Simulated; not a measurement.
**Single-point calculation of MoS$_{2}$**

- system: MoS$_{2}$ (P-6m2, 3 atoms in the cell)
- method: DFT PBE, scalar-relativistic, plane waves, PAW; levels and slopes on a dense k mesh at the converged density, no spin polarisation

The structure derives from a Materials Project entry. Figures and captions count atoms from 1; the log counts them from 0 in places.

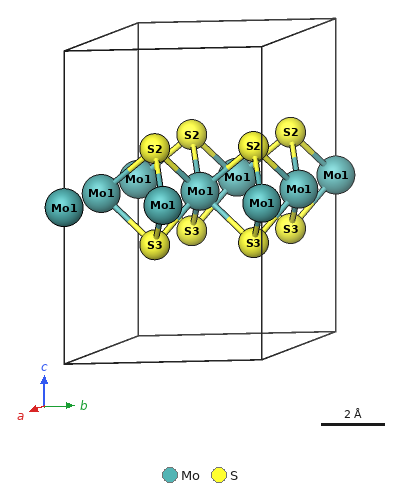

The input geometry (ball-and-stick view of the 2 × 2 repeat of the cell, with the vacuum cut short, seen slightly off an axis; atoms are numbered from 1 in the order of the input). Near neighbours in the crystal (not all of them lie inside the picture): Mo has 6 S at 2.41 Å; S has 3 Mo at 2.41 Å.

## Input
```yaml
crystal:
  lattice:
    - [3.18412608, 0.0, 0.0]
    - [-1.59206304, 2.75753408, 0.0]
    - [0.0, 0.0, 17.33459995]
  atoms:
    - { symbol: Mo, position: [0.0, 0.0, 0.0] }
    - { symbol: S, position: [0.33333333, 0.66666667, 0.08949298] }
    - { symbol: S, position: [0.33333333, 0.66666667, 0.91050702] }
basis:
  ecutwfc: 420
kpoints:
  mp_grid: { grid: [18, 18, 4] }
hamiltonian:
  xc: pbe
scf:
  occupations: { method: gaussian, width: 0.05 }
output:
  forces: true
  eigenvalues: true
  eigenstates:
    nscf_kmesh: { grid: [42, 42, 8] }
    top_band: c6
    de_dk: true
    localisation: true
  stress: true
checkpoint:
  write: ck
  compress: false
  write_wavefunctions: false
  write_every: 100000
```

Hardware: 1 thread of Arm Neoverse V2, 24 GiB of memory available, shared host.

Launch command:
```bash
dft run input.yaml --threads 1 --pin off --max-ram 3072MiB --backend cpu --events-out ev --progress --plain --runs-dir out
```

## The program's output
```
Engine: dft, aarch64-unknown-linux-gnu
Pseudopotentials: kind: paw
Pseudopotential: Mo, paw, valence charge 14, recommended cutoff 420 eV (normal), Mo.paw
Pseudopotential: S, paw, valence charge 6, recommended cutoff 420 eV (normal), S.paw
Functional definition: PBE
  parameter kappa = 0.804
  parameter beta = 0.06672455060314922
  exchange = pbe_x(kappa = kappa, mu = beta*pi^2/3)
  correlation = pbe_c(beta = beta)
Crystal: 3 atoms, lattice volume = 152.204 Å³
Basis set: ecut = 420 eV, 3021 PW (Γ), exchange–correlation on 48×48×240 points (8 copies of the dense FFT grid, shifted against one another)
Bands: 17, of which v1, the nominal top of the filled ones, is band 13 counted from 1 (12 counted from 0)
Symmetry: 12 space group operations
Space group: P-6m2 (ITA 187), of the structure as read, at distance tolerance 5.3e-5 Å
k-points: 111 of 1296 (time reversal used)
Non-local potential: Mo, projectors of the file, l = 0: 3, l = 1: 2, l = 2: 2, l = 3: 1
Non-local potential: S, projectors of the file, l = 0: 2, l = 1: 2, l = 2: 2
PAW form: soft (Blöchl's): semilocal exchange-correlation on the pseudo side does not see the compensation charge
PAW one-centre angular grid: Mo, 590 points (default); XC on 64 Gauss nodes
PAW one-centre angular grid: S, 110 points (default); XC on 64 Gauss nodes
Initial density: superposition of atomic densities (neutral atoms: chi_scale 0, normalization atom), corrected by the library's trained network
Initial wavefunctions: pseudopotential atomic-orbital guess
Functional: x = pbe(κ = 0.804, μ = 0.2195149727645171), c = pbe(β = 0.06672455060314922)
SCF iter   1: F=—  HF=-6762.804397 eV  |F-HF|=—  |Δ(HF+E_count)|=         —  Δρ=3.26e-3  dr2=5.48e-3  ethr=1.77e-3  ⟨swp⟩=9.3  Hψ=13246  notcnv=0
preconditioner: auto → none  [insulator: Δε(μ)=1.576 eV  Ē_g=8.057 eV  σ=0.050 eV  W_gap=1.00  n_scr=10 (ndim 8)  ℏωp=12.8 eV  f_vac=0.618  D(μ)=0.00/eV (n_scr^D=0)  ε∞_Penn≈3.5]
SCF iter   2: F=—  HF=-6762.811967 eV  |F-HF|=—  |Δ(HF+E_count)|=   7.57e-3  Δρ=2.15e-3  dr2=9.86e-3  ethr=2.11e-5  ⟨swp⟩=2.4  Hψ=4721  notcnv=0
SCF iter   3: F=—  HF=-6762.813139 eV  |F-HF|=—  |Δ(HF+E_count)|=   1.17e-3  Δρ=1.72e-3  dr2=8.08e-3  ethr=2.11e-5  ⟨swp⟩=2.1  Hψ=3138  notcnv=0
SCF iter   4: F=—  HF=-6762.813281 eV  |F-HF|=—  |Δ(HF+E_count)|=   1.42e-4  Δρ=6.79e-4  dr2=5.42e-4  ethr=2.11e-5  ⟨swp⟩=2.0  Hψ=2166  notcnv=0
SCF iter   5: F=—  HF=-6762.813552 eV  |F-HF|=—  |Δ(HF+E_count)|=   2.71e-4  Δρ=1.11e-4  dr2=9.10e-6  ethr=2.08e-6  ⟨swp⟩=2.3  Hψ=2698  notcnv=0
SCF iter   6: F=—  HF=-6762.813577 eV  |F-HF|=—  |Δ(HF+E_count)|=   2.54e-5  Δρ=1.54e-5  dr2=2.61e-7  ethr=3.50e-8  ⟨swp⟩=2.5  Hψ=3397  notcnv=0
SCF iter   7: F=—  HF=-6762.813518 eV  |F-HF|=—  |Δ(HF+E_count)|=   5.97e-5  Δρ=2.34e-6  dr2=1.36e-8  ethr=1.00e-9  ⟨swp⟩=2.0  Hψ=3169  notcnv=0
SCF iter   8: F=—  HF=-6762.813518 eV  |F-HF|=—  |Δ(HF+E_count)|=   2.83e-8  Δρ=5.84e-7  dr2=6.92e-10  ethr=5.22e-11  ⟨swp⟩=2.0  Hψ=2800  notcnv=0
SCF iter   9: F=-6762.813518 eV  HF=-6762.813518 eV  |F-HF|=3.91e-11  |Δ(HF+E_count)|=   6.71e-9  Δρ=8.71e-8  dr2=5.21e-12  ethr=1.00e-12  ⟨swp⟩=7.5  Hψ=13358  notcnv=0
SCF 1 converged in 9 iterations: F = -6762.813518 eV  dr2 = 5.21e-12
  greatest PAW one-centre occupation: 0.998 electrons in one spin orbital (limit 2), on the Mo atom at site 0 (counted from 0), in its partial waves of l = 0
```

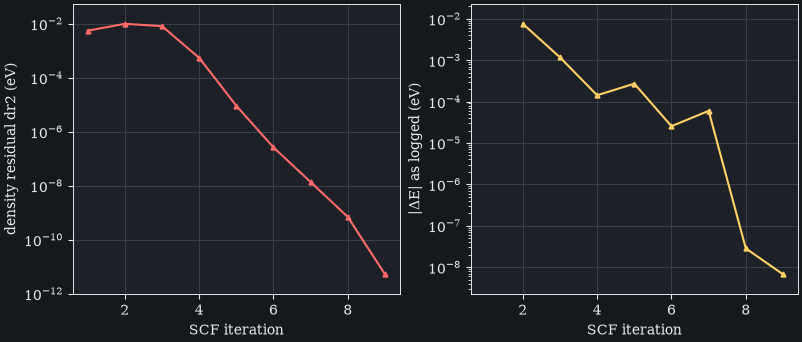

Convergence of the self-consistent field: density residual dr2 and size of the energy change against the SCF iteration. The residual falls almost steadily, with no more than small rises.

```
NSCF: frozen V_eff on 845 k-points
SCF converged after 9 iterations
Free energy (F): -6762.813518 eV
Harris-Foulkes:  -6762.813518 eV  (|F-HF|=3.91e-11)
Internal energy: -6762.813518 eV  (E = F + TS)
E sigma→0 (E₀):  -6762.813518 eV
Fermi energy:    0.579983 eV
--- Per-component energies (eV) ---
  E_band       = -428.546532
  E_kinetic    = 655.573428
  E_local      = -13066.090570  (includes V_loc(G=0)·N_el)
  E_nonlocal   = 199.110589
  E_hartree    = 6170.421747
  E_xc         = -378.267912
  E_vxc        = -404.655131  (∫ρ·V_xc dr)
  E_paw        = -4401.521170  (= ΣΔE_a)
  E_vpaw       = -153.328425  (= ΣTr[D̂ρ^β])
  E_aug_tail   = 0.000041  (compensation charges beyond the density's cutoff)
  E_ewald      = 4057.960329
  E_smearing   = -0.000000  (= −TS)
  E_closure    = 0.000000  (closes the sum)
  Σ components = -6762.813518   (vs F -6762.813518, Δ=0.00e0)
--- Forces (eV/Å), atoms counted from 1 ---
  atom   1  Mo     0.00000000    -0.00000000     0.00000000
  atom   2  S     -0.00000000    -0.00000000     0.21762548
  atom   3  S      0.00000000    -0.00000000    -0.21762548
  max |Σ_I F_I| component: 1.25e-16 eV/Å
--- Stress (GPa, compression-positive) ---
        0.258404      -0.000000       0.000000
       -0.000000       0.258404       0.000000
        0.000000       0.000000       0.710801
  P = ⅓ Tr σ = 0.4092 GPa (4.092 kbar)
--- Band table (eV; the first three rows and the last of 111) ---
  k-point 0: bands = ["-61.1198", "-35.2584", "-35.0556", "-35.0556", "-14.3686", "-13.0234", "-5.8781", "-2.9262", "-2.9262", "-1.9882", "-1.8050", "-1.8050", "-0.2126", "2.5093", "2.5093", "2.7858", "2.7858"]
  k-point 1: bands = ["-61.1198", "-35.2584", "-35.0556", "-35.0556", "-14.3686", "-13.0234", "-5.8781", "-2.9262", "-2.9262", "-1.9882", "-1.8050", "-1.8050", "-0.2126", "2.5093", "2.5093", "2.7858", "2.7858"]
  k-point 2: bands = ["-61.1198", "-35.2584", "-35.0556", "-35.0556", "-14.3686", "-13.0234", "-5.8781", "-2.9262", "-2.9262", "-1.9882", "-1.8050", "-1.8050", "-0.2126", "2.5093", "2.5093", "2.7859", "2.7859"]
  k-point 110: bands = ["-61.0777", "-35.3365", "-35.2923", "-35.1736", "-12.2434", "-12.1485", "-5.6818", "-4.8436", "-4.3317", "-3.8187", "-3.1121", "-2.3709", "-0.2846", "1.3737", "2.8586", "3.3123", "4.6305"]
--- Fermi surface from the table of eigenstates not read: on its mesh, or on one of the eight of every second point, the electrons fill whole bands (an insulator's do; a metal wants a denser output.eigenstates.nscf_kmesh) ---
```

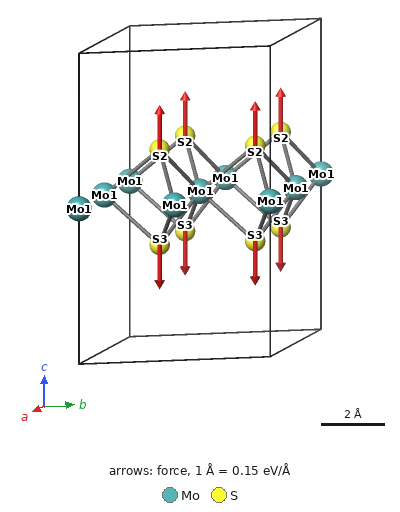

Forces on the atoms as red arrows (ball-and-stick view of the 2 × 2 repeat of the cell, with the vacuum cut short, seen slightly off an axis; atoms are numbered from 1 in the order of the input). The largest act on S2, S3 (0.22 eV/Å). The geometry is not a stationary point of this energy.

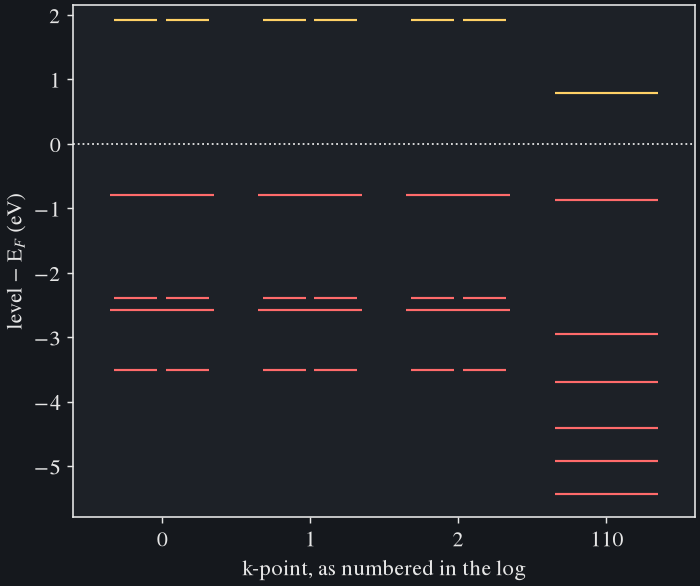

Kohn–Sham levels near the Fermi level (dotted) at the few k-points that the log prints; levels within 0.02 eV of each other stand side by side. Among these points the highest filled and lowest empty levels are 1.59 eV apart, which is the gap on the mesh.

## Results in brief

| quantity | value |
| --- | --- |
| outcome | converged |
| space group (tolerance 0.01 Å) | P-6m2 (187) |
| electrons treated | 26 |
| free energy | −6762.8135 eV |
| Fermi energy | 0.580 eV |
| gap on the k-point mesh | 1.59 eV |
| pressure | 0.41 GPa |
| largest force (length of the vector) | 0.218 eV/Å |
| wall time | 3.7 min |
| peak memory | 1.5 GiB |
